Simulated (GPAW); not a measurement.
# Energy loss in SnTe at growing momentum

SnTe (space group Fm3̄m, No. 225), a = 6.302 Å. GPAW computed the loss function with PBE in the random-phase approximation, with local fields, on 10 × 10 × 10 k-points and with Lorentzian lines of 0.30 eV full width. Each curve belongs to one momentum that the fast electron hands over, and is widened by a Gaussian of 0.8 eV, much as a spectrometer would do.

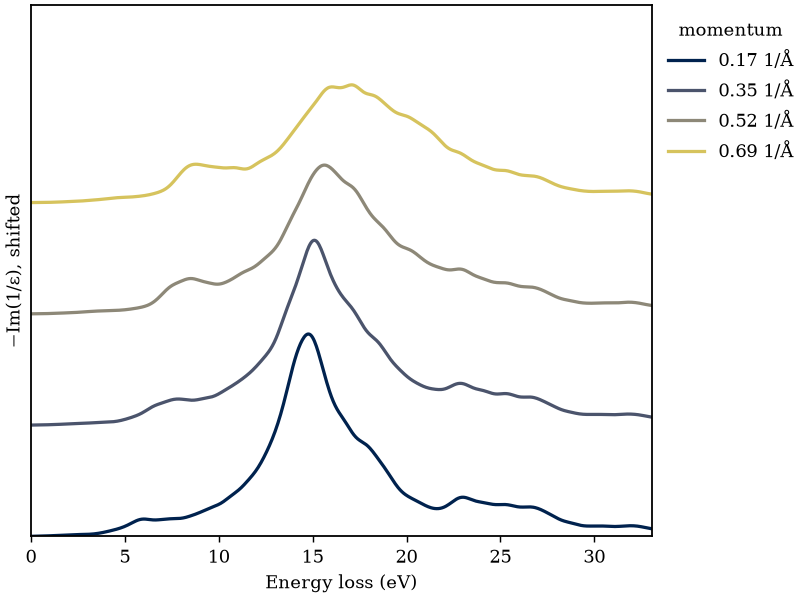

| momentum (1/Å) | highest point (eV) | its height |
| --- | --- | --- |
| 0.17 | 14.8 | 2.97 |
| 0.35 | 15.1 | 2.72 |
| 0.52 | 15.7 | 2.18 |
| 0.69 | 17.1 | 1.73 |

The highest point moves up with momentum, from 14.8 to 17.1 eV. Such a step can come from weight that passes from one maximum to another, rather than from one excitation that shifts. The momentum points along a body diagonal of the cube.

Small ripples in the curves can come from the mesh.

Measured cost of this study's runs, whether or not they are used above (GPAW, PBE, SnTe, 2 atoms, cutoff 500 eV), all on 1 thread of Arm Neoverse V2, shared host:

| run | k-mesh | local-field cutoff | wall time |
| --- | --- | --- | --- |
| SCF | 6×6×6 | – | 6.1 s |
| states at fixed density | 10×10×10 | – | 2 min |
| loss spectrum | 10×10×10 | 50 eV | 2 min |

Each time is that of one step. Some steps read the files of earlier runs, which need not all be listed here.
